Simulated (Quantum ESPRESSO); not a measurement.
# Counting the atoms in a cell of PbS

Galena (PbS) in the cubic space group Fm3̄m, with a = 6.009 Å. Cell and atoms were relaxed with PBE in Quantum ESPRESSO.

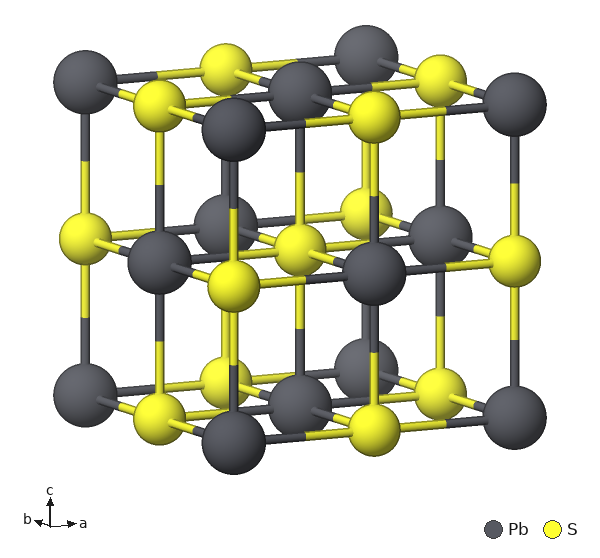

An atom on a face belongs half to this cell, one on an edge a quarter and one at a corner an eighth, since the neighbouring cells share it. That gives:

```
element        place  drawn  share of each  atoms
     Pb  at a corner      8            1/8      1
     Pb    on a face      6            1/2      3
      S   on an edge     12            1/4      3
      S       inside      1              1      1
```

So the cell holds 4 Pb and 4 S, which is four formula units of PbS.

Its volume is 216.94 Å³ and the atoms in it weigh 957.04 u, so the density is 957.04 × 1.6605 / 216.94 = 7.33 g/cm³.

Run time: 1.7 min on 4 MPI ranks of Intel Xeon Platinum 8488C (Sapphire Rapids), shared host (Quantum ESPRESSO's pw.x, cell relaxation, PBE, PbS, 2 atoms, k-mesh 8×8×8, cutoff 884.4 eV).

[This study's Quantum ESPRESSO runs used version 7.5.]
